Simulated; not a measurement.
**Band-structure calculation, with input and output: Zr2B**

- system: Zr2B (Fd-3m, 6 atoms in the cell)
- method: DFT PBE, scalar-relativistic, plane waves, PAW, no spin polarisation

The structure was made by a generator, so it may or may not be a known phase. Figures and captions count atoms from 1; the log counts them from 0 in places.

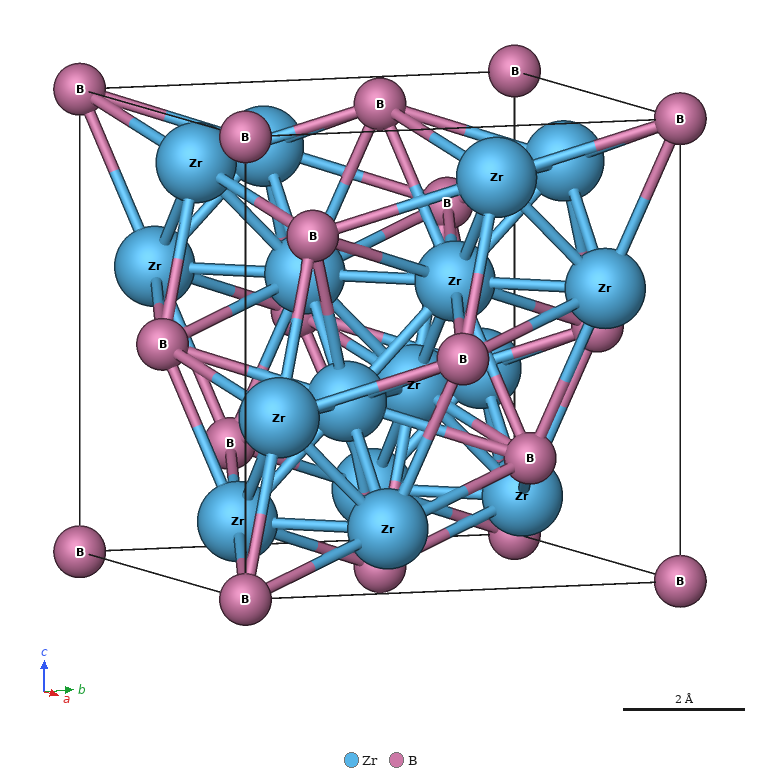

Fig. 1: The structure as given in the input (ball-and-stick view of the cell 4 times as large as that of the calculation, set on its symmetry axes, seen slightly off an axis).

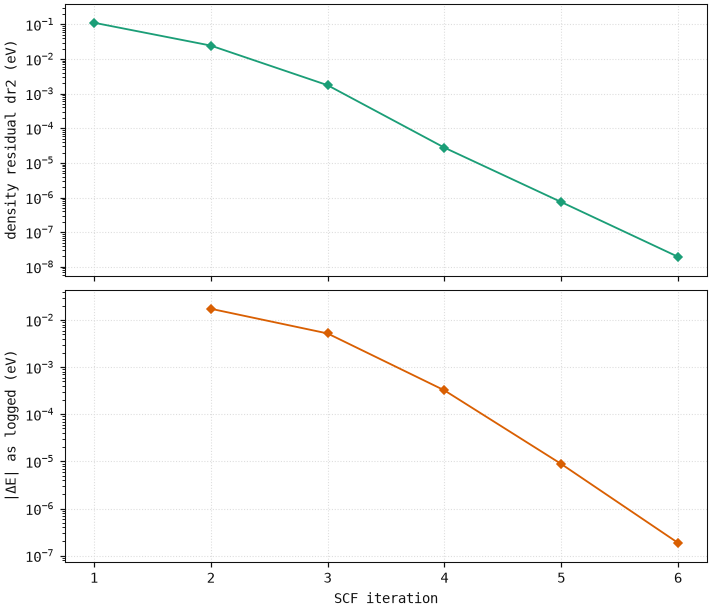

Fig. 2: Convergence of the self-consistent field: density residual dr2 and size of the energy change against the SCF iteration. The residual falls at every step.

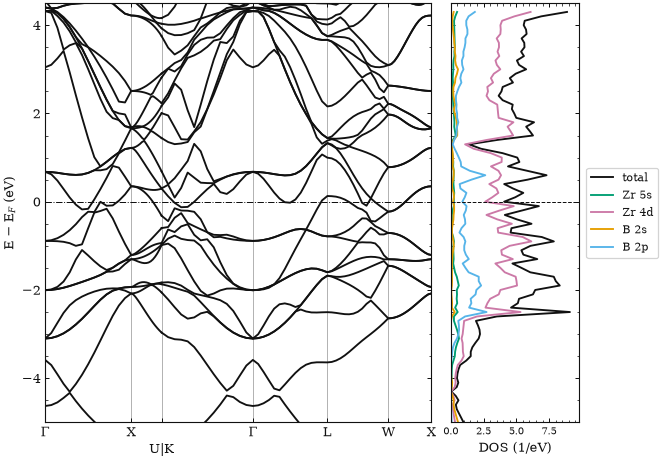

Fig. 3: Band structure along Γ–X–U|K–Γ–L–W–X and density of states (projected on Löwdin-orthogonalised atomic shells), with energies from the Fermi level. Bands cross the Fermi level: a metal at this level of theory.

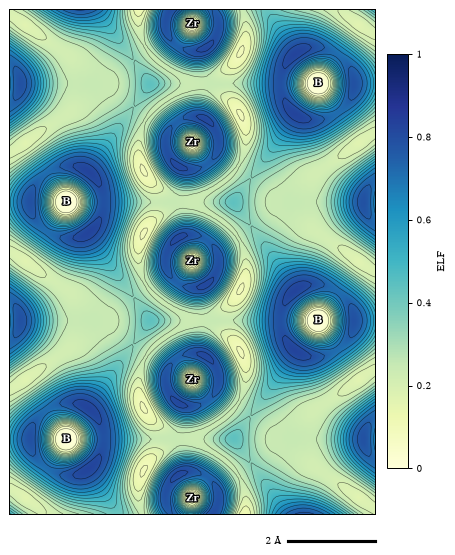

Fig. 4: Electron localisation function on the (101) plane of the conventional cell. Zr–Zr (2.72 Å): the ELF is about 0.25 at the midpoint; no shared electron pair. Zr–B (3.19 Å): the ELF peaks at about 0.80 in the valence shell of B, 0.8 Å from its nucleus, and drops to about 0.10 between the two atoms; no shared pair; the contact is polar. The strong features right at Zr lie inside the PAW spheres (semicore, d or f shells) and say nothing about bonding. The fields are those of the smooth PAW valence density.

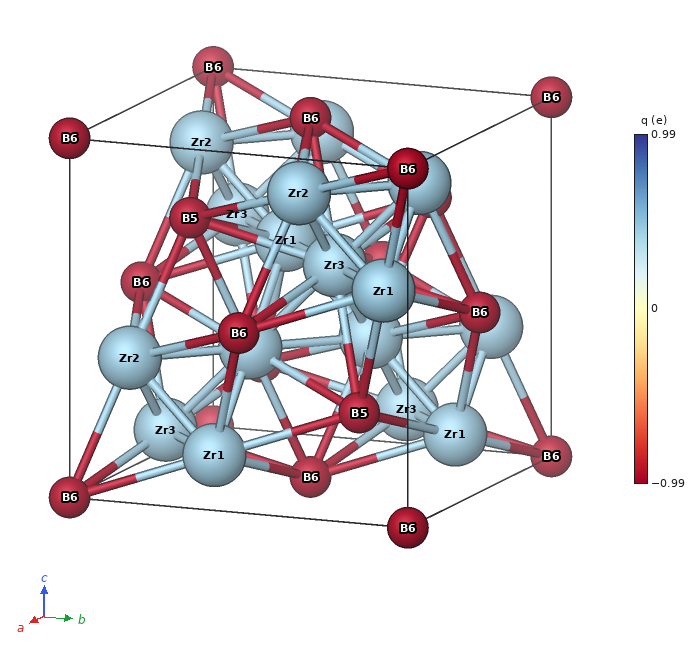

Fig. 5: Bader charges, as the colour of each atom (ball-and-stick view of the cell 4 times as large as that of the calculation, set on its symmetry axes, seen slightly off an axis; atoms are numbered from 1 in the order of the input). By element: Zr +0.47 and B −0.94 e.

The input and output of the run follow.

## Input file
```yaml
crystal:
  lattice:
    - [0.0, 3.8523762016, 3.8523762016]
    - [3.8523762016, 0.0, 3.8523762016]
    - [3.8523762016, 3.8523762016, 0.0]
  atoms:
    - { symbol: Zr, position: [0.625, 0.625, 0.125] }
    - { symbol: Zr, position: [0.625, 0.125, 0.625] }
    - { symbol: Zr, position: [0.625, 0.625, 0.625] }
    - { symbol: Zr, position: [0.125, 0.625, 0.625] }
    - { symbol: B, position: [0.25, 0.25, 0.25] }
    - { symbol: B, position: [0.0, 0.0, 0.0] }
basis:
  ecutwfc: 420
kpoints:
  mp_grid: { grid: [8, 8, 8] }
  band_path:
    path:
      - [[0.0, 0.0, 0.0], [0.5, 0.0, 0.5], [0.625, 0.25, 0.625]]
      - [[0.375, 0.375, 0.75], [0.0, 0.0, 0.0], [0.5, 0.5, 0.5], [0.5, 0.25, 0.75], [0.5, 0.0, 0.5]]
    npoints: 14
hamiltonian:
  xc: pbe
scf:
  occupations: { method: gaussian, width: 0.1 }
  n_extra_bands: 15
output:
  forces: true
  stress: true
  eigenvalues: true
  populations: true
  dos: { projected: true, de: 0.02, nscf_kmesh: { grid: [10, 10, 10] } }
  bader: true
  write_density: true
  write_potential: true
  elf: true
  volumetric_format: npy
```

Command:
```bash
dft run input.yaml --threads 1 --pin off --max-ram 2560MiB --backend cpu --events-out ev --progress --plain --runs-dir out
```

## What the program printed
```
scf.n_extra_bands = 15 over 27 filled bands (N_el = 54.0): the run solves 42 bands
Engine: dft, x86_64-unknown-linux-gnu
Pseudopotentials: kind: paw
Pseudopotential: Zr, paw, valence charge 12, recommended cutoff 420 eV (normal), Zr.paw
Pseudopotential: B, paw, valence charge 3, recommended cutoff 420 eV (normal), B.paw
Functional definition: PBE
  parameter kappa = 0.804
  parameter beta = 0.06672455060314922
  exchange = pbe_x(kappa = kappa, mu = beta*pi^2/3)
  correlation = pbe_c(beta = beta)
Crystal: 6 atoms, lattice volume = 114.345 Å³
Basis set: ecut = 420 eV, 2229 PW (Γ), exchange–correlation on 80×80×80 points (8 copies of the dense FFT grid, shifted against one another)
Bands: 42, of which v1, the nominal top of the filled ones, is band 27 counted from 1 (26 counted from 0)
Symmetry: 48 space group operations
Space group: Fd-3m (ITA 227), of the structure as read, at distance tolerance 4.9e-5 Å
k-points: 29 of 512
Non-local potential: Zr, projectors of the file, l = 0: 3, l = 1: 2, l = 2: 2, l = 3: 2
Non-local potential: B, projectors of the file, l = 0: 2, l = 1: 2, l = 2: 1
PAW form: soft (Blöchl's): semilocal exchange-correlation on the pseudo side does not see the compensation charge
PAW one-centre angular grid: Zr, 590 points (default); XC on 64 Gauss nodes
PAW one-centre angular grid: B, 110 points (default); XC on 64 Gauss nodes
Initial density: superposition of atomic densities (neutral atoms: chi_scale 0, normalization atom), corrected by the library's trained network
Initial wavefunctions: pseudopotential atomic-orbital guess
Functional: x = pbe(κ = 0.804, μ = 0.2195149727645171), c = pbe(β = 0.06672455060314922)
SCF iter   1: F=—  HF=-17038.557754 eV  |F-HF|=—  |Δ(HF+E_count)|=         —  Δρ=8.37e-3  dr2=1.12e-1  ethr=1.77e-3  ⟨swp⟩=5.1  Hψ=4158  notcnv=0  defer=3
preconditioner: auto → Kerker (q_TF=auto, 2.408 Å⁻¹)  [metal: Δε(μ)=0.014 eV  Ē_g=5.249 eV  σ=0.100 eV  W_gap=0.08  n_scr=26 (ndim 8)  ℏωp=16.3 eV  f_vac=0.000  D(μ)=4.63/eV (n_scr^D=50)]
SCF iter   2: F=—  HF=-17038.540324 eV  |F-HF|=—  |Δ(HF+E_count)|=   1.74e-2  Δρ=4.37e-3  dr2=2.45e-2  ethr=2.07e-4  ⟨swp⟩=1.0  Hψ=1450  notcnv=0  defer=43
SCF iter   3: F=—  HF=-17038.535113 eV  |F-HF|=—  |Δ(HF+E_count)|=   5.21e-3  Δρ=1.13e-3  dr2=1.76e-3  ethr=4.55e-5  ⟨swp⟩=2.6  Hψ=1511  notcnv=0  defer=43
SCF iter   4: F=—  HF=-17038.534790 eV  |F-HF|=—  |Δ(HF+E_count)|=   3.23e-4  Δρ=1.97e-4  dr2=2.77e-5  ethr=3.26e-6  ⟨swp⟩=2.0  Hψ=1298  notcnv=0  defer=43
SCF iter   5: F=—  HF=-17038.534799 eV  |F-HF|=—  |Δ(HF+E_count)|=   8.85e-6  Δρ=3.01e-5  dr2=7.44e-7  ethr=5.13e-8  ⟨swp⟩=2.4  Hψ=1745  notcnv=0  defer=45
SCF iter   6: F=-17038.534799 eV  HF=-17038.534799 eV  |F-HF|=5.94e-9  |Δ(HF+E_count)|=   1.87e-7  Δρ=5.06e-6  dr2=1.95e-8  ethr=1.85e-10  ⟨swp⟩=11.4  Hψ=7519  notcnv=0
SCF 1 converged in 6 iterations: F = -17038.534799 eV  dr2 = 1.95e-8
  greatest PAW one-centre occupation: 0.996 electrons in one spin orbital (limit 2), on the Zr atom at site 3 (counted from 0), in its partial waves of l = 0
NSCF: frozen V_eff on 86 k-points
NSCF: frozen V_eff on 47 k-points
SCF converged after 6 iterations
Free energy (F): -17038.534799 eV
Harris-Foulkes:  -17038.534799 eV  (|F-HF|=5.94e-9)
Internal energy: -17038.511747 eV  (E = F + TS)
E sigma→0 (E₀):  -17038.523273 eV
Entropy (-TS):   -0.023051 eV (-3.842 meV/atom)
Fermi energy:    12.031789 eV
--- Per-component energies (eV) ---
  E_band       = -423.494552
  E_kinetic    = 1422.453095
  E_local      = -3336.651266  (includes V_loc(G=0)·N_el)
  E_nonlocal   = 356.294452
  E_hartree    = 1149.957010
  E_xc         = -706.366732
  E_vxc        = -834.645186  (∫ρ·V_xc dr)
  E_paw        = -11976.315595  (= ΣΔE_a)
  E_vpaw       = -330.858808  (= ΣTr[D̂ρ^β])
  E_aug_tail   = 0.000098  (compensation charges beyond the density's cutoff)
  E_ewald      = -3947.882808
  E_smearing   = -0.023051  (= −TS)
  E_closure    = -0.000000  (closes the sum)
  Σ components = -17038.534799   (vs F -17038.534799, Δ=0.00e0)
--- Forces (eV/Å), atoms counted from 1 ---
  atom   1  Zr     0.00000000    -0.00000000    -0.00000000
  atom   2  Zr     0.00000000     0.00000000    -0.00000000
  atom   3  Zr     0.00000000    -0.00000000     0.00000000
  atom   4  Zr     0.00000000    -0.00000000     0.00000000
  atom   5  B     -0.00000000     0.00000000     0.00000000
  atom   6  B      0.00000000     0.00000000     0.00000000
  max |Σ_I F_I| component: 9.25e-18 eV/Å
--- Stress (GPa, compression-positive) ---
       -0.000562       0.000000       0.000000
        0.000000      -0.000562       0.000000
       -0.000000      -0.000000      -0.000562
  P = ⅓ Tr σ = -0.0006 GPa (-0.006 kbar)
--- Band table (eV; the first three rows and the last of 29) ---
  k-point 0: bands = ["-36.6625", "-36.0929", "-36.0929", "-36.0929", "-16.5444", "-15.2172", "-15.2172", "-15.2172", "-14.7857", "-14.7857", "-13.6927", "-13.6927", "-13.6927", "-13.3280", "-13.3280", "-13.3280", "4.5810", "7.4029", "8.4468", "8.9304", "8.9304", "8.9304", "10.0269", "10.0269", "10.0269", "11.1433", "11.1433", "12.7091", "12.7091", "12.7091", "15.0767", "16.3497", "16.3497", "16.3497", "16.4320", "16.4320", "16.4320", "16.5908", "16.5908", "16.5908", "16.7888", "16.7888"]
  k-point 1: bands = ["-36.6473", "-36.1101", "-36.0930", "-36.0930", "-16.4771", "-15.1993", "-15.1854", "-15.1854", "-14.7703", "-14.7703", "-13.7365", "-13.7365", "-13.6926", "-13.4436", "-13.3429", "-13.3429", "4.6979", "7.5833", "7.8897", "9.0547", "9.0547", "9.5278", "10.1107", "10.1300", "10.1300", "11.2076", "11.2076", "12.3168", "12.6667", "12.6667", "15.4319", "15.8025", "15.8025", "16.1929", "16.3378", "16.3378", "16.3899", "16.4014", "16.4650", "16.4650", "16.8309", "16.8309"]
  k-point 2: bands = ["-36.6059", "-36.1563", "-36.0932", "-36.0932", "-16.3032", "-15.1302", "-15.1112", "-15.1112", "-14.7091", "-14.7091", "-13.8730", "-13.8730", "-13.7593", "-13.6923", "-13.3692", "-13.3692", "5.0273", "7.2777", "8.0246", "9.4078", "9.4078", "9.6996", "10.3548", "10.3548", "10.7356", "11.3668", "11.3668", "12.0088", "12.6340", "12.6340", "14.7424", "14.7424", "15.0802", "15.7308", "16.0659", "16.0659", "16.2919", "16.4474", "16.4992", "16.4992", "17.1351", "17.1351"]
  k-point 28: bands = ["-36.3863", "-36.3863", "-36.0943", "-36.0943", "-15.4271", "-15.4271", "-14.8389", "-14.8389", "-14.4391", "-14.4391", "-14.4060", "-14.4060", "-13.9401", "-13.9401", "-13.6024", "-13.6024", "6.3417", "6.3417", "9.3883", "9.3883", "10.5812", "10.5812", "10.7281", "10.7281", "11.3235", "11.3235", "11.8056", "11.8056", "12.8138", "12.8138", "14.0068", "14.0068", "14.2503", "14.2503", "14.6625", "14.6625", "15.1260", "15.1260", "16.6105", "16.6105", "17.1866", "17.1866"]
--- Löwdin populations: 6 sites ---
  site symbol       q [e]
     0     Zr     11.7112
     1     Zr     11.7112
     2     Zr     11.7112
     3     Zr     11.7112
     4      B      3.5157
     5      B      3.5157
  spilling = 0.002295 (of n_electrons = 54.000000)
--- Bader charges: 6 sites ---
  site symbol  charge [e]  shift [e]
     0     Zr      0.4701     0.0000
     1     Zr      0.4701     0.0000
     2     Zr      0.4701     0.0000
     3     Zr      0.4701     0.0000
     4      B     -0.9401     0.0000
     5      B     -0.9401     0.0000
  estimated error of the sums over rays = 2.7e-4 e
```

## File bader_charges.tsv
```
# site	symbol	x_ang	y_ang	z_ang	partial_charge_e	electrons	volume_ang3	relative_density_drop	shared_charge_e	partial_wave_shift_e
# quadrature_error_electrons = 2.7e-4
0	Zr	2.8893	2.8893	4.8155	0.47008	39.52992	18.28	-	0.47008	0.00000
1	Zr	2.8893	4.8155	2.8893	0.47007	39.52993	18.28	-	0.47007	0.00000
2	Zr	4.8155	4.8155	4.8155	0.47006	39.52994	18.28	-	0.47006	0.00000
3	Zr	4.8155	2.8893	2.8893	0.47008	39.52992	18.28	-	0.47008	0.00000
4	B	1.9262	1.9262	1.9262	-0.94014	5.94014	20.61	-	-0.94014	0.00000
5	B	0.0000	0.0000	0.0000	-0.94014	5.94014	20.61	-	-0.94014	0.00000
```

## File populations.tsv
```
# site	symbol	l	j	q
# orbitals = lowdin
# n_electrons = 54.000000
# spilling = 0.002295
0	Zr	0_4S	-	1.905620
0	Zr	0_5S	-	0.559840
0	Zr	1_4P	-	5.914601
0	Zr	2_4D	-	3.331112
1	Zr	0_4S	-	1.905620
1	Zr	0_5S	-	0.559840
1	Zr	1_4P	-	5.914601
1	Zr	2_4D	-	3.331112
2	Zr	0_4S	-	1.905620
2	Zr	0_5S	-	0.559840
2	Zr	1_4P	-	5.914601
2	Zr	2_4D	-	3.331112
3	Zr	0_4S	-	1.905620
3	Zr	0_5S	-	0.559840
3	Zr	1_4P	-	5.914601
3	Zr	2_4D	-	3.331112
4	B	0_2S	-	1.349288
4	B	1_2P	-	2.166397
5	B	0_2S	-	1.349288
5	B	1_2P	-	2.166397
```

## Summary

- outcome: converged
- space group (tolerance 0.01 Å): Fd-3m (227)
- electrons treated: 54
- free energy: −17038.5348 eV
- Fermi energy: 12.032 eV
- gap on the k-point mesh: none (metallic)
- pressure: 0.00 GPa
- largest force (length of the vector): under 0.001 eV/Å
- hardware: 1 thread of Intel Xeon @ 2.50GHz (Skylake/Cascade Lake), 12 GiB of memory available, shared host
- wall time: 88 s
- peak memory: 0.55 GiB
